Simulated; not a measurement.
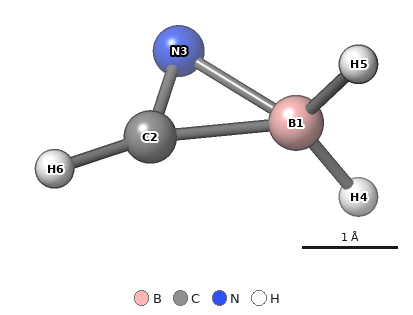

**Figure 1.** The structure (ball-and-stick view, seen at a tilt; atoms are numbered from 1 in the order of the input). Bond lengths as drawn: B–C 1.55 Å, B–H 1.23 Å, B–N 1.60 Å, C–H 1.10 Å and C–N 1.26 Å.

# Run report: CH₃BN (charge −1), single-point calculation

CH₃BN, charge −1, computed with RKS wB97M-V/def2-TZVPPD.

The geometry comes from this level: PBE0-D4/def2-TZVPD.

## The input
```yaml
crystal:
  periodic: [false, false, false]
  atoms:
    - {symbol: B, position_ang: [-0.608450, 0.117142, -0.245333]}
    - {symbol: C, position_ang: [0.867930, -0.101386, 0.162686]}
    - {symbol: N, position_ang: [0.086553, -0.393170, 1.107836]}
    - {symbol: H, position_ang: [-1.208363, -0.709815, -0.931425]}
    - {symbol: H, position_ang: [-1.108789, 1.241480, -0.246681]}
    - {symbol: H, position_ang: [1.971119, -0.154251, 0.152916]}
basis:
  gaussian: {orbitals: "def2-TZVPPD.json"}
total_charge: -1
hamiltonian: {xc: {name: wB97M-V}}
```

Command:
```bash
dft run in.yaml --threads 2 --pin off --events-out ev --progress --plain --max-ram 4352MiB
```

## The program's output
```
Functional definition: wB97M-V
  name "wB97M-V"
  cite "Mardirossian & Head-Gordon, J. Chem. Phys. 144, 214110 (2016) doi:10.1063/1.4952647"
  cite "Becke, J. Chem. Phys. 107, 8554 (1997) doi:10.1063/1.475007"
  cite "Vydrov & Van Voorhis, J. Chem. Phys. 133, 244103 (2010) doi:10.1063/1.3521275"
  # Of w^i u^j: cxij and so on, Table III.
  parameter omega = 0.3/bohr
  parameter cx = 0.15
  parameter cx01 = 1.007
  parameter cx10 = 0.259
  parameter css00 = 0.443
  parameter css04 = -1.437
  parameter css10 = -4.535
  parameter css20 = -3.390
  parameter css43 = 4.278
  parameter cos00 = 1.000
  parameter cos10 = 1.358
  parameter cos20 = 2.924
  parameter cos21 = -8.812
  parameter cos60 = -1.390
  parameter cos61 = 9.142
  parameter b = 6.0
  parameter c = 0.01
  gx(w, u) = 1 - cx + cx01*u + cx10*w
  gss(w, u) = css00 + css04*u^4 + css10*w + css20*w^2 + css43*w^4*u^3
  gos(w, u) = cos00 + cos10*w + (cos20 + cos21*u)*w^2 + (cos60 + cos61*u)*w^6
  exchange = spin_sum(e_x_unif_sr(omega)*gx(b97_w, b97_u_x)) + cx*exact_x_sr(omega) + exact_x_lr(omega)
  correlation = spin_sum(e_c_pw_mod_same_spin*gss(b97_w, b97_u_same))
      + integral(e_c_pw_mod_opposite_spin*gos(b97_w_opposite, b97_u_opposite)) + vv10(b, c)
695 factors; their error is unknown
225 factors; integrals over basis functions are off by at most 2.3e-5 eV
mean field evaluation 1: about -3250.3433 eV, gradient 1.6e1 eV
mean field evaluation 2: about -3250.8096 eV, gradient 1.3e1 eV
mean field evaluation 4: about -3251.1446 eV, gradient 1.3e0 eV
mean field evaluation 8: about -3251.1470 eV, gradient 4.3e-1 eV
mean field evaluation 16: about -3251.1473 eV, gradient 5.0e-5 eV
mean field -3251.14730001 eV, -119.4774595688 hartree, gradient 5.0e-5 eV, S^2 0.000000; 0 other end points of the search recorded, 0 dependent functions left out
reference -3251.14735698 eV, -119.4774616623 hartree; 11, 11 occupied and 151, 151 virtual orbitals, 695 factors
Total energy: -3251.14735698 eV, -119.4774616623 hartree
```

## Key numbers

- outcome: converged
- total energy: −3251.1474 eV
- SCF solution under orbital rotations: stable
- hardware: 2 threads of Arm Neoverse V1, 23 GiB of memory available, shared host
- wall time: 5.5 s (CPU time 10 s)
- peak memory: 0.31 GiB
